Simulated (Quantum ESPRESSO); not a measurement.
## A series of single points on LaC2

System: LaC2 (3 atoms in the cell).
Method: Kohn-Sham DFT of a periodic cell, r2SCAN, SG15 PBE 1.2, no spin polarisation (Quantum ESPRESSO 7.5).

The 7 runs differ only in the geometry, by an even scaling of the cell at fixed fractional positions. The structure derives from an entry of the Crystallography Open Database.

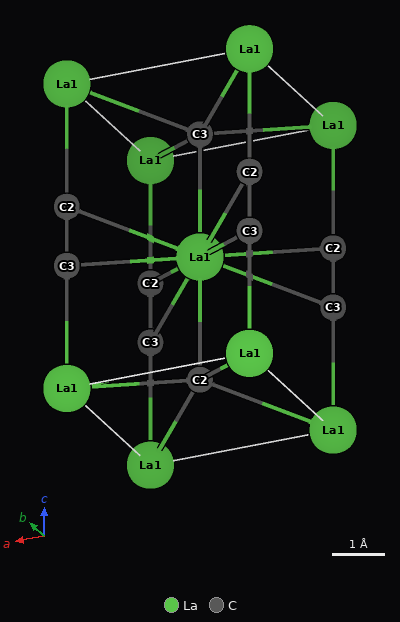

Figure 1. The structure of run 4 (ball-and-stick view of the cell 2 times as large as that of the calculation, set on its symmetry axes, seen at an oblique angle; atoms are numbered from 1 in the order of the input). An atom can appear more than once, as a periodic image.

**Input of run 4**
```
&CONTROL
  calculation = 'scf'
  prefix = 'pwscf'
  outdir = './tmp'
  pseudo_dir = './pseudo'
  tprnfor = .true.
  tstress = .true.
  disk_io = 'nowf'
/
&SYSTEM
  ibrav = 0
  nat = 3
  ntyp = 2
  ecutwfc = 88
  nbnd = 16
  input_dft = 'r2scan'
  occupations = 'smearing'
  smearing = 'fd'
  degauss = 0.00367493
  nosym = .true.
  nr1 = 60
  nr2 = 60
  nr3 = 60
/
&ELECTRONS
  conv_thr = 1d-08
  electron_maxstep = 120
  mixing_beta = 0.5
/
ATOMIC_SPECIES
La   138.9055 La_ONCV_PBE-1.2.upf
C     12.0110 C_ONCV_PBE-1.2.upf
CELL_PARAMETERS angstrom
  -1.9670000000    1.9670000000    3.2860000000
   1.9670000000   -1.9670000000    3.2860000000
   1.9670000000    1.9670000000   -3.2860000000
ATOMIC_POSITIONS crystal
La     0.0000000000    0.0000000000    0.0000000000
C      0.5970000000    0.5970000000    0.0000000000
C      0.4030000000    0.4030000000    0.0000000000
K_POINTS automatic
4 4 4 0 0 0
```

Command:
```bash
OMP_NUM_THREADS=1 mpirun -n 2 pw.x -nk 2 -in pw.in > pw.out
```

Run 6 differs from it as follows:
```diff
-  -1.9670000000    1.9670000000    3.2860000000
-   1.9670000000   -1.9670000000    3.2860000000
-   1.9670000000    1.9670000000   -3.2860000000
+  -1.9928845473    1.9928845473    3.3292418010
+   1.9928845473   -1.9928845473    3.3292418010
+   1.9928845473    1.9928845473   -3.3292418010
```

**Results, with one run withheld**

| run | volume per atom (Å³) | free energy per atom, from the lowest run given (meV) | pressure (GPa) |
| --- | --- | --- | --- |
| 1 | 15.935 | 39.45 | 10.89 |
| 2 | 16.274 | 20.01 | 7.51 |
| 3 | 16.613 | 7.37 | 4.45 |
| 4 | 16.952 | 0.89 | 1.68 |
| 5 | 17.291 | 0.00 | −0.83 |
| 6 | 17.630 | ? | ? |
| 7 | 17.969 | 12.88 | −5.15 |

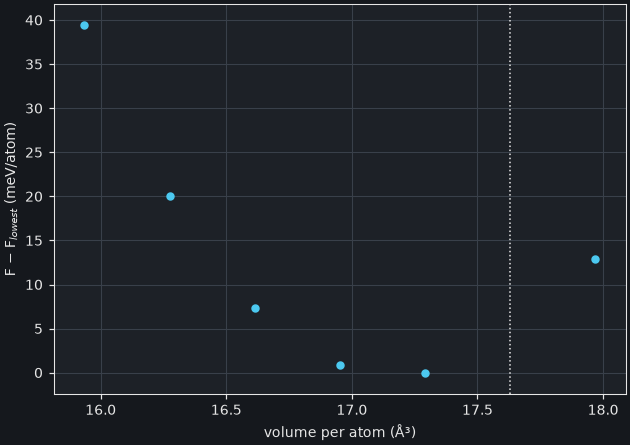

Figure 2. Free energy per atom of the runs given; the dotted line marks run 6.

What should run 6 give?

A cubic polynomial in V^(−2/3) (the Birch–Murnaghan form), fitted to the 6 runs given, misses them by under 0.01 meV per atom. With x = V^(−2/3) − 0.15235 Å⁻², it reads F = 2.7823 + 2865.4 x + 6.6802e+05 x² + 16513 x³ (meV per atom). At run 6 it gives 4.15 meV per atom, and the run itself gives 4.15. The slope of the fit gives a pressure −dF/dV of −3.08 GPa there, and the run prints −3.10 GPa. The fit has its minimum at 17.178 Å³ per atom, where V d²F/dV² gives 125 GPa. Cell shape and fractional positions are held, so this is the stiffness under even scaling; the relaxed bulk modulus wasn't computed.

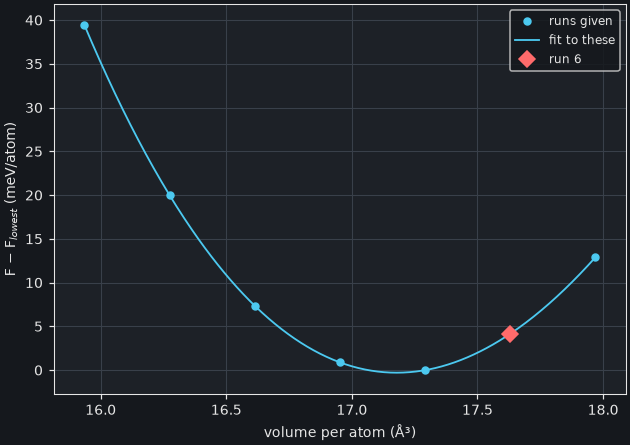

Figure 3. The fit and the withheld run.

**Some lines of the output (run 6)**
```
[...]
     total energy              =     -86.72155125 Ry
     total energy              =     -86.73906818 Ry
     total energy              =     -86.74483054 Ry
     total energy              =     -86.74863139 Ry
     total energy              =     -86.74856620 Ry
     total energy              =     -86.74859570 Ry
     total energy              =     -86.74860102 Ry
     total energy              =     -86.74860122 Ry
     total energy              =     -86.74860128 Ry
     the Fermi energy is    10.4980 ev
!    total energy              =     -86.74860129 Ry
     The total energy is F=E-TS. E is the sum of the following terms:
     Computing stress (Cartesian axis) and pressure
          total   stress  (Ry/bohr**3)                   (kbar)     P=      -30.98
```

Notes: Further notes kept with the run: potentials made for another functional. Points of doubt noted for this run: coarse mesh; potentials made for another functional. The k-point mesh is coarse for a cell of this size, so the results may not be converged.

Run times: 7 timed runs behind this (r2SCAN single point; inputs of 3 atoms) took 3 to 3.2 min of wall time each (median 3 min), on 2 MPI ranks of Arm Neoverse V2. The hosts were shared, so the times are rough.
